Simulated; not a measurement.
# Single-point calculation of C2H8Mg2

C2H8Mg2, computed with RKS PBE0-D4/def2-SVP.

The geometry comes from this level: PBE0-D4/def2-SVP.

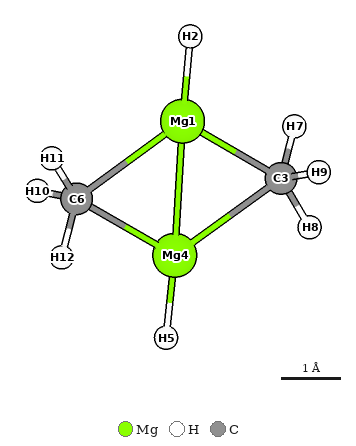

*The structure (ball-and-stick view, seen at a tilt; atoms are numbered from 1 in the order of the input). Sticks mark near contacts.*

Bond lengths as drawn: C–H 1.11 Å, C–Mg 2.25 to 2.26 Å, H–Mg 1.70 Å and Mg–Mg 2.74 Å.

Results in brief

```csv
quantity,value
outcome,converged
total energy,−13078.7645 eV
mean-field energy,−13078.5801 eV
dispersion energy,−0.1844 eV
SCF solution under orbital rotations,stable
HOMO,−7.22 eV
LUMO,−0.78 eV
hardware,"4 threads of Intel Xeon @ 2.50GHz, 180 GiB of memory available, shared host"
wall time,4 s (CPU time 9.1 s)
peak memory,0.22 GiB
```

Input
```yaml
crystal:
  periodic: [false, false, false]
  atoms:
    - {symbol: Mg, position_ang: [-0.099408, 1.251840, 0.551422]}
    - {symbol: H, position_ang: [-0.267795, 2.784184, 1.278766]}
    - {symbol: C, position_ang: [-1.687552, -0.343042, 0.498672]}
    - {symbol: Mg, position_ang: [0.102368, -1.254924, -0.543692]}
    - {symbol: H, position_ang: [0.294565, -2.812467, -1.208959]}
    - {symbol: C, position_ang: [1.682387, 0.348529, -0.512178]}
    - {symbol: H, position_ang: [-1.820095, -0.394841, 1.597301]}
    - {symbol: H, position_ang: [-2.145289, -1.286205, 0.140245]}
    - {symbol: H, position_ang: [-2.410581, 0.422727, 0.153335]}
    - {symbol: H, position_ang: [2.439419, -0.262101, 0.018171]}
    - {symbol: H, position_ang: [2.052341, 1.384848, -0.382955]}
    - {symbol: H, position_ang: [1.859630, 0.161471, -1.590127]}
basis:
  gaussian: {orbitals: def2-SVP, initial_orbitals: start.molden}
hamiltonian: {xc: pbe0, dispersion: d4}
output: {orbitals: {seedname: orbitals}}
```

Launch command:
```bash
dft run in.yaml --threads 4 --pin off --events-out ev --progress --plain --max-ram 3916MiB
```

What the program printed
```
Functional definition: PBE0
  name "PBE0"
  cite "Adamo & Barone, J. Chem. Phys. 110, 6158 (1999) doi:10.1063/1.478522"
  cite "Perdew, Burke & Ernzerhof, Phys. Rev. Lett. 77, 3865 (1996) doi:10.1103/PhysRevLett.77.3865"
  parent pbe
  parameter a = 0.25
  parameter kappa = 0.804
  parameter beta = 0.06672455060314922
  exchange = (1 - a)*pbe_x(kappa = kappa, mu = beta*pi^2/3) + a*exact_x
  correlation = pbe_c(beta = beta)
1162 factors; their error is unknown
mean field evaluation 1: about -13078.4083 eV, gradient 1.8e-1 eV
mean field evaluation 2: about -13078.5800 eV, gradient 4.6e-4 eV
mean field evaluation 4: about -13078.5800 eV, gradient 6.1e-6 eV
mean field evaluation 8: about -13078.4058 eV, gradient 7.5e-1 eV
mean field evaluation 16: about -13078.5800 eV, gradient 3.8e-5 eV
mean field -13078.58002313 eV, -480.6289508701 hartree, gradient 6.1e-6 eV, S^2 0.000000; 1 other end points of the search recorded, 0 dependent functions left out
reference -13078.58007537 eV, -480.6289527900 hartree; 22, 22 occupied and 82, 82 virtual orbitals, 1162 factors
Total energy: -13078.76450497 eV, -480.6357304528 hartree
```

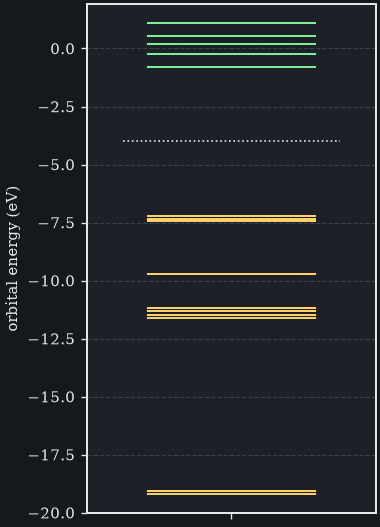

*Orbital energies near the frontier; the dotted line parts filled from empty levels, and levels within 0.02 eV of each other stand side by side.*

Highest filled −7.22 eV, lowest empty −0.78 eV, 6.44 eV apart.
